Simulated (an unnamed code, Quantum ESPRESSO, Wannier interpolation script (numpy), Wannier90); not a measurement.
# Do two codes agree on the Hall response of MoW?, part 2 of 2

Aim: run one cell of MoW through two programs and see how far the Hall conductivities agree.

unnamed code, and Quantum ESPRESSO with Wannier90; PBE, plane waves, spinors with spin–orbit coupling; Wannier interpolation.

So far. Step 4 (Berry-phase sums): On the meshes from coarse to fine the spin Hall component z:xy at 300 K reads -393, -463 and -469 (hbar/e) S/cm. The last step changes it by about 1 %. Step 5 (The state with spin–orbit coupling, Quantum ESPRESSO): The run, held to time reversal, converged; its Fermi energy lies at 21.74 eV on this program's zero.

### 9. Berry-phase sums

Level of this step: Wannier interpolation of PBE plane-wave DFT on spinors with spin-orbit coupling, PseudoDojo norm-conserving fully relativistic potentials; rigid bands, intrinsic parts (Wannier interpolation script (numpy)).

The same sums are made on Wannier90's model.

A script takes Wannier90's subspace and gauge as they are, with no iterations of its own, and reads the exact spin matrices. Pairs of states closer than 0.02 eV are damped in the spin and orbital sums (the key broadening serves the optics alone). Meshes are rounded to multiples of the Wannier mesh, and the results are averaged over the point group, which imposes its zeros and equalities. The key l_leaves_out drops the listed p shells from the orbital operator. 

Input file berry.in:

```
seed = w
model = wannier90
reduce_mesh = true
fermi_energy = 21.74364
temperature = 300
threads = 2
electrons = 12
meshes = 20 20 12  40 40 24  60 60 36
outer_window = 13.03 63.23
frozen_window = 13.03 24.74
l_leaves_out = 2 5  # p shells of the metals
broadening = 0.2
```

The run is started by

```console
$ python berry.py berry.in
```

Log:

```text
Wannier interpolation of Berry-phase quantities

 bands 74, functions 36, k-points 75 (5 5 3), neighbours 8
 states in the outer window: 68 to 72; frozen: 16 to 22
 subspace: Omega_I = 32.5797 A^2 [...]; least singular value of the projections 4.71e-02; [...]; share on the trial orbitals 0.9731
 total spread 55.0732 A^2
   n      centre (A)                     spread (A^2)
   1    0.0000    0.0000    0.0000     2.1640
   2    0.0000    0.0000    0.0000     2.1640
   3    0.0000    0.0000    0.0000     2.2426
   4    0.0000    0.0000    0.0000     2.2426
   5    0.0000    0.0000    0.0000     2.1989
   6    0.0000    0.0000    0.0000     2.1989
[...]
sums are averaged over 16 operations of the point group (8 with time reversal)
 Fermi level of the model for 12 electrons at 300 K: 21.8447 eV (+101 meV from the typed one)
 model ready after 9 s

 anomalous Hall conductivity at the Fermi level (S/cm)
   mesh            T = 0: yz          zx          xy    |  T: yz          zx          xy       seconds   points summed
   20   20   12          0.0         0.0         0.0  |         0.0         0.0         0.0       6.8      4800
   40   40   24          0.0         0.0         0.0  |         0.0         0.0         0.0      11.0      7875
   60   60   36          0.0         0.0         0.0  |         0.0         0.0         0.0      30.9     22575
 mesh 20 20 12: spin Hall z:xy x:yz y:zx    -452.1    -600.5    -446.5; orbital    4628.6    4546.5    4720.0; Nernst   0.000   0.000   0.000
 mesh 40 40 24: spin Hall z:xy x:yz y:zx    -504.5    -579.0    -413.5; orbital    4624.9    4547.4    4617.4; Nernst   0.000   0.000   0.000
 mesh 60 60 36: spin Hall z:xy x:yz y:zx    -491.3    -559.6    -437.3; orbital    4639.1    4553.0    4568.6; Nernst   0.000   0.000   0.000
 largest part removed by the averaging on the shifted mesh 20 20 12 (noise of model and mesh): ahc 0, shc 26, ohc 193

 at the Fermi level, T = 300 K: states below 11.994, density of states 1.033 /eV a cell
[...]
plasma energies xx yy zz (eV):    8.213    8.651    7.329
[...]
spin Hall conductivity ((hbar/e) S/cm); rows current, columns field
   x         0.0        0.0        0.0
             0.0        0.0     -559.6
             0.0      470.4        0.0
   y         0.0        0.0      504.5
             0.0        0.0        0.0
          -437.3        0.0        0.0
   z         0.0     -491.3        0.0
           524.9        0.0        0.0
             0.0        0.0        0.0
 orbital (atom-centred) Hall conductivity ((hbar/e) S/cm); rows current, columns field
   x         0.0        0.0        0.0
             0.0        0.0     4553.0
             0.0    -4563.0        0.0
   y         0.0        0.0    -4493.0
             0.0        0.0        0.0
          4568.6        0.0        0.0
   z         0.0     4639.1        0.0
         -4549.7        0.0        0.0
             0.0        0.0        0.0
[...]
done after 58 s
```

Run time: 58 s. Hardware: 2 threads of Arm Neoverse V1, shared host; peak memory 0.4 GiB; 1.9 min of CPU time.

Counting electrons on the dense mesh moves the Fermi energy by +101 meV from the typed one; the mesh and smearing of the self-consistent run and the miss of the model all enter. All sums of the script use the moved value.

The model follows the run's bands within 1.5 eV of the Fermi energy to 42 meV r.m.s. and 192 meV at worst, inside the 50 and 400 meV that were set as limits.

On the meshes from coarse to fine the spin Hall component z:xy at 300 K reads -452, -504 and -491 (hbar/e) S/cm. The last step changes it by about 3 %.

### 10. The two chains compared

Potentials: PAW in the unnamed code, norm-conserving in Quantum ESPRESSO. Cutoffs 420 and 925.2 eV, self-consistent meshes 8×8×5 and 8×8×5, smearing 0.05 and 0.05 eV.

```tsv
quantity	unnamed code	Quantum ESPRESSO
spin Hall conductivity ((hbar/e) S/cm)	-469	-491
miss along the path near the Fermi energy, r.m.s. (eV)	0.03765	0.0422
```

The runs together, line x:yz. Spin Hall conductivity, x:yz against shift of the Fermi energy, zero at the neutral filling; values in (hbar/e) S/cm:

```tsv
shift of the Fermi energy (eV)	unnamed code	Quantum ESPRESSO
-1.4	-474	-487
-1.2	-596	-591
-1.0	-695	-677
-0.8	-693	-652
-0.6	-714	-685
-0.4	-651	-656
-0.2	-602	-603
0.0	-554	-560
0.2	-546	-570
0.4	-486	-525
0.6	-405	-433
0.8	-359	-390
1.0	-348	-378
1.2	-332	-333
1.4	-188	-135
```

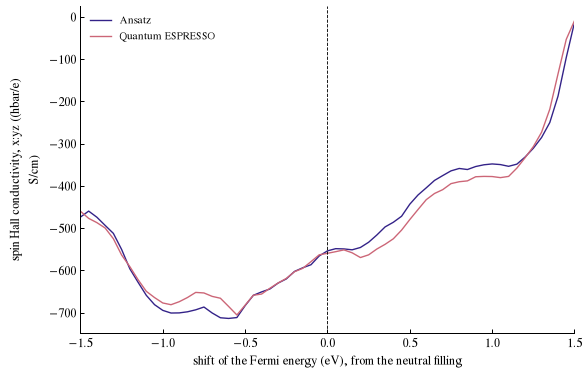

Spin Hall conductivity, x:yz against shift of the Fermi energy.

### 11. By hand

The volume an atom is 15.83 Å³, and its cube root, d = 2.51 Å, serves as a length scale. One conductance quantum over that length gives (e²/h)/d = 3.874×10⁻⁵ S / 2.51×10⁻⁸ cm = 1543 S/cm. The computed -491 (ħ/e) × S/cm is -0.32 of that. For a sample with a resistivity of 50 μΩ cm (σ = 2×10⁴ S/cm, a value assumed for the example) the spin Hall angle, θ = (2e/ħ) σ_s/σ, would be 2 × -491/20000 = -4.9 %; authors who leave out the factor 2 quote half of that.

### 12. Outcome

```
spin Hall conductivity, unnamed          : -469 (hbar/e) S/cm
spin Hall conductivity, Quantum ESPRESSO : -491 (hbar/e) S/cm
```

In words: The spin Hall conductivities, -469 and -491, differ by 4.5 % of the larger. Along the transition series the intrinsic spin Hall conductivity tends to be negative up to about seven s and d electrons an atom and positive beyond, following the sign of L·S. This crystal has 6, and its sign follows the trend. Over the scan the two curves (x:yz) lie furthest apart at a shift of 1.40 eV (-188 against -135), which is 7.4 % of the larger curve's peak. Both models are summed by one script on like meshes, so this tests the states and the Wannier functions, not the sum. The spin operators differ too: projected for the unnamed code, exact for Quantum ESPRESSO. postw90, at 0 K, on coarse meshes and at the typed Fermi energy (-101 meV from the one used above), gives a spin Hall component z:xy of -540 on 15×15×9; sums at 0 K on such meshes scatter, so these are rough checks. The orbital Hall values in the logs, 4797 and 4639, rest on different operators (the key l_leaves_out is set in one alone) and can't be compared. Only the intrinsic part is computed; wherever there are carriers, scattering adds side-jump and skew parts of either sign. The cell comes from a database of computed structures and need not be a phase that has been made.

[Logs and program files are shortened in this print: banners, set-up blocks, solver, clock and traceback lines can be left out without a mark of their own.]

[Logs are printed without paths, hosts, clocks, repeated set-up lines and the standing remarks that a program may print on its own settings, such as how far it seeks lower states.]

[Hosts, paths, dates, database ids (printed as entryN), source tags and the programs' standing remarks are cut or masked in the printed files.]

[Where a cell is said to come from a database of computed structures, the database is the Materials Project.]

[Lattice constants of own cells that a recipe calls measured were typed without a cited source.]

[This study's Quantum ESPRESSO runs used version 7.5.]
